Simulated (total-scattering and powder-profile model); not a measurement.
# Lines and peaks in the powder pattern of Mn₂Co₃Ge

Mn₂Co₃Ge, hexagonal, space group P6₃/mmc (No. 194); a = 4.797 Å and c = 7.613 Å (computed by DFT). The scan is simulated, not measured: kinematic lines for Cu Kα₁ and Kα₂ radiation, an instrument's peak width, crystallites of 60 nm and a microstrain of 0.05 %, a background and counting noise; each point is the mean of seven steps.

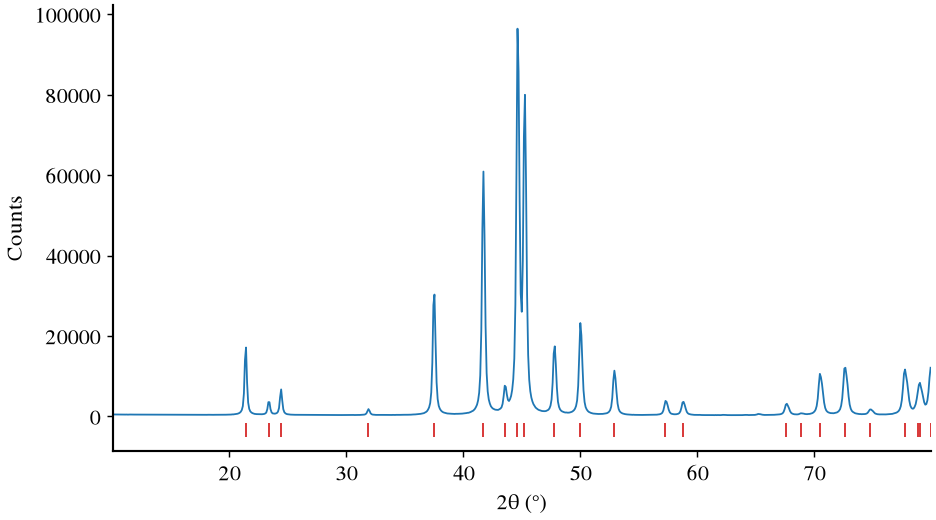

The ticks mark the lines that reach 0.4 % of the strongest; all 18 that reach 3 % of the strongest form maxima of their own. The highest peak, at 44.63°, is (112) with d = 2.029 Å. Kα₂ sets a second peak of half the height beside each line, 0.23° higher for (214) at 79.0°, where a line is 0.32° wide, so that the two merge.
